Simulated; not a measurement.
# Single-point calculation of TiO₂

- system: TiO₂ (9 atoms in the cell)
- method: DFT r2SCAN, scalar-relativistic, plane waves, PAW, spin-polarised

The structure derives from an entry of the Crystallography Open Database. Figures and captions count atoms from 1; the log counts them from 0 in places.

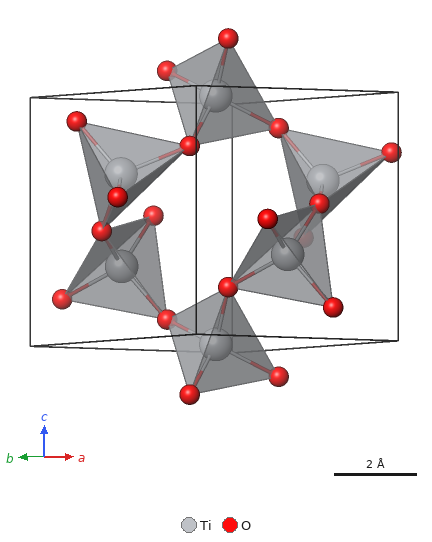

**Figure 1.** The structure as given in the input (polyhedral view of the cell of the calculation, seen at an oblique angle; polyhedra are completed across the faces of the cell).

## Input
```yaml
crystal:
  lattice:
    - [5.291, 0.0, 0.0]
    - [-2.6455, 4.5821404114, 0.0]
    - [0.0, 0.0, 6.133]
  atoms:
    - { symbol: Ti, position: [0.453, 0.0, 0.3333333333], spin: 1.0 }
    - { symbol: Ti, position: [0.0, 0.453, 0.6666666667], spin: 1.0 }
    - { symbol: Ti, position: [0.547, 0.547, 0.0], spin: 1.0 }
    - { symbol: O, position: [0.408, 0.303, 0.215] }
    - { symbol: O, position: [0.697, 0.105, 0.5483333333] }
    - { symbol: O, position: [0.895, 0.592, 0.8816666667] }
    - { symbol: O, position: [0.303, 0.408, 0.785] }
    - { symbol: O, position: [0.105, 0.697, 0.4516666667] }
    - { symbol: O, position: [0.592, 0.895, 0.1183333333] }
basis:
  ecutwfc: 500
kpoints:
  mp_grid: { grid: [6, 6, 4] }
hamiltonian:
  xc: r2scan
scf:
  occupations: { method: gaussian, width: 0.1 }
  lower_state_search: "off"
output:
  forces: true
  stress: true
  eigenvalues: true
  populations: true
magnetization:
  spin_polarized: true
```

Command:
```bash
dft run input.yaml --threads 2 --pin off --max-ram 5120MiB --backend cpu --events-out ev --progress --plain --runs-dir out
```

## Log
```
Engine: dft, x86_64-unknown-linux-gnu
Pseudopotentials: kind: paw
Pseudopotential: Ti, paw, valence charge 12, recommended cutoff 500 eV (meta_gga), Ti.paw
Pseudopotential: O, paw, valence charge 6, recommended cutoff 500 eV (meta_gga), O.paw
Functional definition: r2SCAN
  parameter k0 = 0.174
  parameter k1 = 0.065
  parameter a1 = 4.9479
  exchange = r2scan_x(k0 = k0, k1 = k1, a1 = a1)
  correlation = r2scan_c
Crystal: 9 atoms, lattice volume = 148.689 Å³
Basis set: ecut = 500 eV, 3779 PW (Γ), exchange–correlation on 160×160×180 points (64 copies of the dense FFT grid, shifted against one another)
Bands: 47, of which v1, the nominal top of the filled ones, is band 36 counted from 1 (35 counted from 0)
Symmetry: 6 space group operations
Space group: P3121 (ITA 152), of the structure as read, at distance tolerance 5.3e-5 Å
Magnetic group: BNS 152.33 (UNI 1263), of the structure as read, at distance tolerance 5.3e-5 Å
k-points: 24 of 144 (time reversal used)
Non-local potential: Ti, projectors of the file, l = 0: 3, l = 1: 2, l = 2: 3, l = 3: 1
Non-local potential: O, projectors of the file, l = 0: 2, l = 1: 2, l = 2: 1
PAW form: soft (Blöchl's): semilocal exchange-correlation on the pseudo side does not see the compensation charge
PAW frozen core: Ti, regenerated for the run's functional (the file was generated under x = pbe(κ = 0.804, μ = 0.2195149727645171), c = pbe(β = 0.06672455060314922))
PAW frozen core: O, regenerated for the run's functional (the file was generated under x = pbe(κ = 0.804, μ = 0.2195149727645171), c = pbe(β = 0.06672455060314922))
PAW one-centre angular grid: Ti, 590 points (default); XC on 160 Gauss nodes
PAW one-centre angular grid: O, 302 points (default); XC on 160 Gauss nodes
Initial density: superposition of atomic densities (chi_scale 0.1, normalization cell, long waves kept (reshape's long-wave potential 0.01 eV rms))
Starting moments: Σ|m| = 3 μB on 3 of 9 sites
Initial wavefunctions: pseudopotential atomic-orbital guess
Functional: x = r2scan, c = r2scan; τ floored in thin density (d = 2e-4 eV/Å³)
SCF iter   1: F=-10934.673008 eV  HF=-10937.912488 eV  |F-HF|=3.24e0  |Δ(HF+E_count)|=         —  Δρ=5.28e-2 (↑4.17e-2 ↓5.28e-2)  dr2=7.55e0  dr2_τ=3.54e-1  dr2_m=1.65e0  M=0.000 μB ∫|m|=0.825 μB  β_m=0.30  ethr=3.10e-3  ⟨swp⟩=4.2  Hψ=8834  notcnv=0
preconditioner: auto → Resta (q_TF=auto, 2.418 Å⁻¹)  ε∞=4.5  [insulator: Δε(μ)=3.621 eV  Ē_g=11.236 eV  σ=0.100 eV  W_gap=1.00  n_scr=28 (ndim 8)  ℏωp=21.1 eV  f_vac=0.064  D(μ)=0.00/eV (n_scr^D=0)  ε∞_Penn≈4.5]
spin=Collinear: Resta preconditioning applied to the charge; magnetization (m = ρ↑ − ρ↓) channel mixes plain (no charge-response kernel on spin).
SCF iter   2: F=-10936.315609 eV  HF=-10936.895422 eV  |F-HF|=5.80e-1  |Δ(HF+E_count)|=    1.02e0  Δρ=3.78e-2 (↑2.63e-2 ↓3.78e-2)  dr2=3.32e0  dr2_τ=4.72e-2  dr2_m=8.56e-1  M=0.000 μB ∫|m|=0.753 μB  β_m=0.30  ethr=3.10e-3  ⟨swp⟩=2.0  Hψ=4231  notcnv=0  defer=159  κ⁻¹=1.0e0(r=1)
SCF iter   3: F=-10936.989450 eV  HF=-10936.911609 eV  |F-HF|=7.78e-2  |Δ(HF+E_count)|=   1.62e-2  Δρ=2.39e-2 (↑1.98e-2 ↓2.39e-2)  dr2=9.39e-1  dr2_τ=1.85e-2  dr2_m=4.76e-1  M=0.000 μB ∫|m|=0.588 μB  β_m=0.30  ethr=3.10e-3  ⟨swp⟩=2.2  Hψ=3344  notcnv=0  defer=159  κ⁻¹=1.4e-1(r=2)
SCF iter   4: F=-10937.171141 eV  HF=-10937.033916 eV  |F-HF|=1.37e-1  |Δ(HF+E_count)|=   1.22e-1  Δρ=1.66e-2 (↑1.66e-2 ↓1.33e-2)  dr2=1.17e-1  dr2_τ=7.98e-3  dr2_m=2.65e-1  M=0.000 μB ∫|m|=0.462 μB  β_m=0.30  ethr=1.30e-3  ⟨swp⟩=2.3  Hψ=3547  notcnv=0  defer=159  κ⁻¹=2.9e-3(r=3)
SCF iter   5: F=-10937.187212 eV  HF=-10937.126853 eV  |F-HF|=6.04e-2  |Δ(HF+E_count)|=   9.29e-2  Δρ=1.07e-2 (↑1.02e-2 ↓1.07e-2)  dr2=1.16e-2  dr2_τ=2.83e-3  dr2_m=1.46e-1  M=0.000 μB ∫|m|=0.380 μB  β_m=0.30  ethr=1.63e-4  ⟨swp⟩=2.6  Hψ=4826  notcnv=0  defer=163  κ⁻¹=3.4e-5(r=4)
SCF iter   6: F=-10937.194875 eV  HF=-10937.158649 eV  |F-HF|=3.62e-2  |Δ(HF+E_count)|=   3.18e-2  Δρ=7.91e-3 (↑7.75e-3 ↓7.91e-3)  dr2=4.46e-3  dr2_τ=1.48e-3  dr2_m=8.19e-2  M=0.000 μB ∫|m|=0.313 μB  β_m=0.30  ethr=1.61e-5  ⟨swp⟩=2.2  Hψ=3825  notcnv=0  defer=163  κ⁻¹=3.3e-5(r=5)
SCF iter   7: F=-10937.198623 eV  HF=-10937.179782 eV  |F-HF|=1.88e-2  |Δ(HF+E_count)|=   2.11e-2  Δρ=5.93e-3 (↑5.93e-3 ↓5.79e-3)  dr2=3.72e-4  dr2_τ=7.79e-4  dr2_m=4.66e-2  M=0.000 μB ∫|m|=0.258 μB  β_m=0.30  ethr=6.20e-6  ⟨swp⟩=2.0  Hψ=3537  notcnv=0  defer=163  κ⁻¹=3.4e-6(r=6)
SCF iter   8: F=-10937.200538 eV  HF=-10937.189836 eV  |F-HF|=1.07e-2  |Δ(HF+E_count)|=   1.01e-2  Δρ=4.53e-3 (↑4.37e-3 ↓4.53e-3)  dr2=3.28e-4  dr2_τ=4.45e-4  dr2_m=2.69e-2  M=0.000 μB ∫|m|=0.213 μB  β_m=0.30  ethr=5.17e-7  ⟨swp⟩=2.0  Hψ=3727  notcnv=0  defer=163
Mixer restart at iter 8: flushing history
spin-set hold released at iteration 8 (site moments contracting): the magnetisation degrees of freedom join the quasi-Newton model from the next iteration; the mixer history was flushed
SCF iter   9: F=-10937.201985 eV  HF=-10937.195521 eV  |F-HF|=6.46e-3  |Δ(HF+E_count)|=   5.68e-3  Δρ=3.43e-3 (↑3.43e-3 ↓3.38e-3)  dr2=6.54e-5  dr2_τ=2.62e-4  dr2_m=1.58e-2  M=0.000 μB ∫|m|=0.177 μB  β_m=0.30  ethr=4.56e-7  ⟨swp⟩=2.6  Hψ=4292  notcnv=0  defer=163  κ⁻¹=1.0e0(r=1)
SCF iter  10: F=-10937.204300 eV  HF=-10937.203907 eV  |F-HF|=3.92e-4  |Δ(HF+E_count)|=   8.39e-3  Δρ=8.20e-4 (↑8.20e-4 ↓7.19e-4)  dr2=1.36e-5  dr2_τ=2.38e-5  dr2_m=8.05e-4  M=0.000 μB ∫|m|=0.063 μB  β_m=0.30  ethr=9.09e-8  ⟨swp⟩=3.1  Hψ=4957  notcnv=0  defer=163  κ⁻¹=9.5e-3(r=2)
SCF iter  11: F=-10937.204471 eV  HF=-10937.204276 eV  |F-HF|=1.95e-4  |Δ(HF+E_count)|=   3.68e-4  Δρ=5.53e-4 (↑5.53e-4 ↓5.24e-4)  dr2=2.62e-6  dr2_τ=9.40e-6  dr2_m=3.95e-4  M=0.000 μB ∫|m|=0.042 μB  β_m=0.30  ethr=1.90e-8  ⟨swp⟩=3.0  Hψ=4315  notcnv=0  defer=163  κ⁻¹=3.0e-3(r=3)
SCF iter  12: F=-10937.204588 eV  HF=-10937.204569 eV  |F-HF|=1.94e-5  |Δ(HF+E_count)|=   2.93e-4  Δρ=1.70e-4 (↑1.40e-4 ↓1.70e-4)  dr2=8.90e-7  dr2_τ=1.06e-6  dr2_m=3.26e-5  M=0.000 μB ∫|m|=0.013 μB  β_m=0.30  ethr=3.64e-9  ⟨swp⟩=3.5  Hψ=5016  notcnv=0  defer=163  κ⁻¹=9.0e-4(r=4)
SCF iter  13: F=-10937.204601 eV  HF=-10937.204598 eV  |F-HF|=2.77e-6  |Δ(HF+E_count)|=   2.95e-5  Δρ=4.52e-5 (↑2.54e-5 ↓4.52e-5)  dr2=6.49e-7  dr2_τ=6.32e-8  dr2_m=1.52e-6  M=0.000 μB ∫|m|=0.003 μB  β_m=0.30  ethr=1.24e-9  ⟨swp⟩=3.0  Hψ=4973  notcnv=0  defer=163  κ⁻¹=3.1e-5(r=5)
SCF iter  14: F=-10937.204602 eV  HF=-10937.204602 eV  |F-HF|=2.49e-7  |Δ(HF+E_count)|=   3.59e-6  Δρ=1.10e-5 (↑1.10e-5 ↓8.64e-6)  dr2=3.61e-8  dr2_τ=3.90e-9  dr2_m=1.22e-7  M=0.000 μB ∫|m|=0.001 μB  β_m=0.30  ethr=1.39e-10  ⟨swp⟩=10.1  Hψ=10423  notcnv=0  κ⁻¹=6.4e-7(r=6)
iter 15 did not close the SCF: its close was put off for a magnetic moment that had not settled (scf_convergence_deferred on its scf_iter line)
SCF iter  15: F=-10937.204602 eV  HF=-10937.204602 eV  |F-HF|=1.60e-8  |Δ(HF+E_count)|=   3.05e-7  Δρ=2.92e-6 (↑2.92e-6 ↓2.60e-6)  dr2=4.14e-9  dr2_τ=3.61e-10  dr2_m=9.57e-9  M=0.000 μB ∫|m|=0.000 μB  β_m=0.30  ethr=5.01e-11  ⟨swp⟩=4.5  Hψ=7242  notcnv=0  κ⁻¹=2.1e-7(r=7)
iter 16 did not close the SCF: its close was put off for a magnetic moment that had not settled (scf_convergence_deferred on its scf_iter line)
SCF iter  16: F=-10937.204602 eV  HF=-10937.204602 eV  |F-HF|=2.84e-9  |Δ(HF+E_count)|=   1.98e-8  Δρ=1.20e-6 (↑1.13e-6 ↓1.20e-6)  dr2=4.41e-10  dr2_τ=6.52e-11  dr2_m=1.74e-9  M=0.000 μB ∫|m|=0.000 μB  β_m=0.30  ethr=5.75e-12  ⟨swp⟩=1.8  Hψ=6322  notcnv=0  κ⁻¹=1.4e-8(r=8)
SCF iter  17: F=-10937.204602 eV  HF=-10937.204602 eV  |F-HF|=6.00e-11  |Δ(HF+E_count)|=   3.58e-9  Δρ=1.50e-7 (↑1.50e-7 ↓1.26e-7)  dr2=3.63e-11  dr2_τ=9.78e-13  dr2_m=2.15e-11  M=0.000 μB ∫|m|=0.000 μB  ethr=1.00e-12  ⟨swp⟩=1.0  Hψ=6332  notcnv=0
WARN: the starting moments were not kept: the SCF closed with an absolute magnetisation of 4.8e-6 μB, where they sum to 3 μB in size (3 sites). That is at most 0.1 of that sum. Measured as dr2_m measures the in/out step, that magnetisation stands 2.5e-12 eV from none, at or under the dr2_threshold of 1.0e-7 eV: it is no larger than a step whose dr2_m would equal this threshold. The system may hold no moment; this SCF shows only that its start led to no more than that. To try another start: raise the starting moments (crystal.atoms[].spin, magnetization.per_species, magnetization.initial_magnetization, or on a non-collinear deck that types none of these the spinor_matrix: blocks that start its atoms; where the total moment is fixed, keep their sum and leave initial_magnetization as it is; typed ones take the place of any that the run laid by itself, positive ones on a crystal's lanthanoids without a Hubbard term where scf.initial_density.shell_occupations: [] is typed) or, if the notice of its spin-set hold's release reads "site moments contracting" or "site moments show no strong build", lengthen the hold (scf.mixing.spin_hold: { on: { confirm: 4 } }). Each may lead to a state that holds a moment. A second SCF, from the converged charge density, with the starting moments and any scf.initial_density.shell_occupations laid on it anew, would have followed, and was not run: the deck does not ask for one (magnetization.retry_lost_moments is false, the default). To let it run, set magnetization.retry_lost_moments: true and run the deck again, where that key's refused combinations let it; where memory then withholds it, that run's warning says so.
SCF 1 converged in 17 iterations: F = -10937.204602 eV  dr2 = 3.63e-11
  greatest PAW one-centre occupation: 1.000 electrons in one spin orbital (limit 2), on the Ti atom at site 2 (counted from 0), in its partial waves of l = 1
```

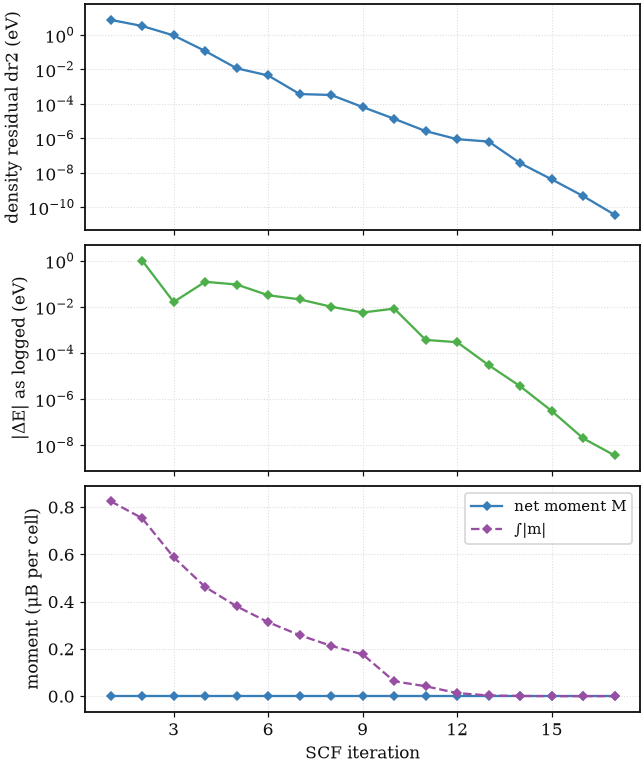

**Figure 2.** Convergence of the self-consistent field: density residual dr2, size of the energy change and magnetic moment against the SCF iteration. The residual falls at every step. The net moment stays at 0.0 μB per cell, and ∫|m| falls to zero.

```
this state was not tested for a lower state beside it, because the mixer in use, unlike msr1, does not test its closes by its own steps (another_mixer; see scf.mixing.algorithm and scf.lower_state_search)
SCF converged after 17 iterations
Magnetization: 0.0000 μB (36.0000 up, 36.0000 down)
Absolute magnetization: 0.0000 μB (∫|ρ↑−ρ↓|, with the PAW one-centre terms)
Spin contamination: 0.0000 ħ² per cell (⟨S²⟩ above its minimum at these occupations)
Per-site moments (μB) at R_I (Å): [(4.1085050935644025e-8, 0.7140900117306508), (4.1085051013121884e-8, 0.7140900117306506), (4.108505100503964e-8, 0.7140900117306508), (-1.2193939703540807e-8, 0.7140900117306508), (-1.2193939749808848e-8, 0.7140900117306508), (-1.219393979693517e-8, 0.7140900117306506), (-1.2193939756642642e-8, 0.7140900117306508), (-1.2193939769813217e-8, 0.7140900117306509), (-1.2193939849910401e-8, 0.7140900117306508)]
Free energy (F): -10937.204602 eV
Harris-Foulkes:  -10937.204602 eV  (|F-HF|=6.00e-11)
Internal energy: -10937.204602 eV  (E = F + TS)
E sigma→0 (E₀):  -10937.204602 eV
Fermi energy:    4.074257 eV
--- Per-component energies (eV) ---
  E_band       = -1052.651746
  E_kinetic    = 1879.792912
  E_local      = -7221.332615  (includes V_loc(G=0)·N_el)
  E_nonlocal   = 293.441174
  E_hartree    = 2858.441577
  E_xc         = -720.316962
  E_vxc        = -1037.986548  (∫ρ·V_xc dr)
  E_paw        = -4125.929392  (= ΣΔE_a)
  E_vpaw       = -754.765753  (= ΣTr[D̂ρ^β])
  E_aug_tail   = 0.006438  (compensation charges beyond the density's cutoff)
  E_vtau       = 71.309658  (kinetic-family band-sum trace: ∫τ·v_τ [+ j·A + Jᵃ·Aᵃ] dr)
  E_ewald      = -3900.355720
  E_core_change = -0.952017  (= ΣΔE_core)
  E_smearing   = -0.000000  (= −TS)
  E_closure    = -0.000000  (closes the sum)
  Σ components = -10937.204602   (vs F -10937.204602, Δ=0.00e0)
--- Forces (eV/Å), atoms counted from 1 ---
  atom   1  Ti    -2.16045028     0.00000000    -0.00000000
  atom   2  Ti     1.08022514    -1.87100482     0.00000000
  atom   3  Ti     1.08022514     1.87100482     0.00000000
  atom   4  O      0.35383602    -1.30460417     1.41075701
  atom   5  O      0.95290235     0.95873307     1.41075701
  atom   6  O     -1.30673836     0.34587111     1.41075701
  atom   7  O     -1.30673836    -0.34587111    -1.41075701
  atom   8  O      0.35383602     1.30460417    -1.41075701
  atom   9  O      0.95290235    -0.95873307    -1.41075701
  max |Σ_I F_I| component: 2.22e-16 eV/Å
--- Stress (GPa, compression-positive) ---
        2.268111      -0.000000       0.000000
        0.000000       2.268111       0.000000
        0.000000       0.000000       7.245214
  P = ⅓ Tr σ = 3.9271 GPa (39.271 kbar)
--- Band table (eV; the first three rows and the last of 48) ---
  k-point 0 ↑: bands = ["-55.3289", "-55.3109", "-55.3109", "-30.8221", "-30.8221", "-30.7978", "-30.7407", "-30.7407", "-30.5975", "-30.5739", "-30.5214", "-30.5214", "-15.1514", "-14.4894", "-14.4894", "-14.4034", "-14.4034", "-14.3978", "-1.0916", "-1.0916", "-0.6857", "-0.6857", "-0.6632", "-0.5646", "-0.5264", "-0.5264", "-0.4238", "0.4078", "0.4078", "0.4850", "1.1738", "1.1738", "1.2239", "1.6512", "1.6756", "1.6756", "6.2064", "6.7156", "6.7156", "7.1826", "7.1826", "7.2692", "7.8924", "7.9925", "7.9925", "8.6960", "8.8449"]
  k-point 1 ↑: bands = ["-55.3273", "-55.3169", "-55.3065", "-30.8490", "-30.7990", "-30.7957", "-30.7526", "-30.7118", "-30.6216", "-30.5627", "-30.5367", "-30.5084", "-15.0871", "-14.6941", "-14.4096", "-14.4023", "-14.4007", "-14.3419", "-1.1027", "-1.0616", "-0.8532", "-0.8052", "-0.7235", "-0.5405", "-0.3487", "-0.3390", "-0.3126", "0.3266", "0.3459", "0.3732", "1.0382", "1.1832", "1.2446", "1.7205", "1.7323", "1.7968", "6.3634", "6.4105", "6.8793", "6.9678", "7.0829", "7.0870", "7.9211", "8.1305", "8.1715", "8.8224", "9.1316"]
  k-point 2 ↑: bands = ["-55.3229", "-55.3229", "-55.3049", "-30.8602", "-30.7930", "-30.7930", "-30.7559", "-30.6660", "-30.6660", "-30.5502", "-30.5502", "-30.5033", "-14.9160", "-14.9160", "-14.4068", "-14.4068", "-14.3959", "-14.2952", "-1.0985", "-0.9785", "-0.9785", "-0.9377", "-0.6446", "-0.6446", "-0.2157", "-0.1555", "-0.1555", "0.1872", "0.1872", "0.2919", "1.0969", "1.0969", "1.2240", "1.7821", "1.7821", "1.8947", "6.2585", "6.7014", "6.7014", "6.8787", "6.9162", "6.9162", "8.0970", "8.0970", "8.2764", "9.3086", "9.3086"]
  k-point 23 ↓: bands = ["-55.3229", "-55.3139", "-55.3139", "-30.8327", "-30.8327", "-30.8238", "-30.7016", "-30.7016", "-30.6374", "-30.5474", "-30.5312", "-30.5312", "-14.8703", "-14.6627", "-14.6627", "-14.4174", "-14.3486", "-14.3486", "-1.0626", "-1.0626", "-0.7530", "-0.7530", "-0.7447", "-0.7379", "-0.2858", "-0.2858", "-0.1098", "-0.0583", "0.3215", "0.3215", "1.0648", "1.0648", "1.1087", "1.5276", "1.5276", "1.6641", "6.8994", "6.8994", "7.0277", "7.2661", "7.3792", "7.3792", "7.7671", "8.3030", "8.3030", "8.8993", "8.8993"]
--- Löwdin populations: 9 sites ---
  site symbol       q [e]    m [muB]
     0     Ti     10.5965     0.0000
     1     Ti     10.5965     0.0000
     2     Ti     10.5965     0.0000
     3      O      6.6578    -0.0000
     4      O      6.6578    -0.0000
     5      O      6.6578    -0.0000
     6      O      6.6578    -0.0000
     7      O      6.6578    -0.0000
     8      O      6.6578    -0.0000
  spilling = 0.003667 (of n_electrons = 72.000000)
```

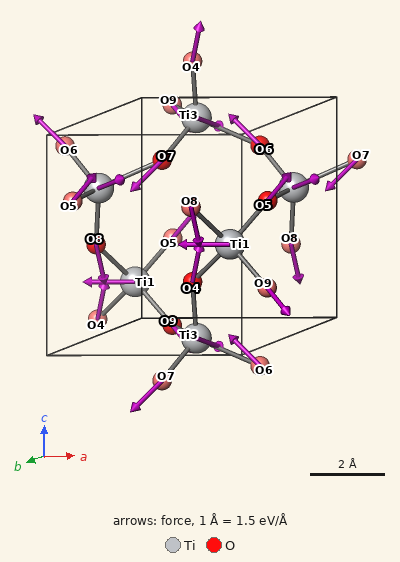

**Figure 3.** Forces on the atoms as pink arrows (ball-and-stick view of the cell of the calculation, seen at an oblique angle; neighbours outside the cell are drawn fainter; atoms are numbered from 1 in the order of the input). The largest act on all 3 Ti atoms (2.16 eV/Å); all 6 O atoms (1.95 eV/Å). The geometry is not a stationary point of this energy.

## Summary

| quantity | value |
| --- | --- |
| outcome | converged |
| space group (tolerance 0.01 Å) | P3₁21 (152) |
| electrons treated | 72 |
| free energy | −10937.2046 eV |
| Fermi energy | 4.074 eV |
| gap on the k-point mesh | 4.27 eV |
| net moment of the cell | 0.00 μB |
| integrated absolute moment | 0.00 μB |
| pressure | 3.93 GPa |
| largest force (length of the vector) | 2.160 eV/Å |
| hardware | 2 threads of Intel Xeon @ 2.50GHz (Skylake/Cascade Lake), 189 GiB of memory available, shared host |
| wall time | 2.1 min (CPU time 3.7 min) |
| peak memory | 0.83 GiB |

## Remarks

The electronic state found may not be the lowest one. The program warns: some starting moments were not kept; the state was not tested for a lower one.
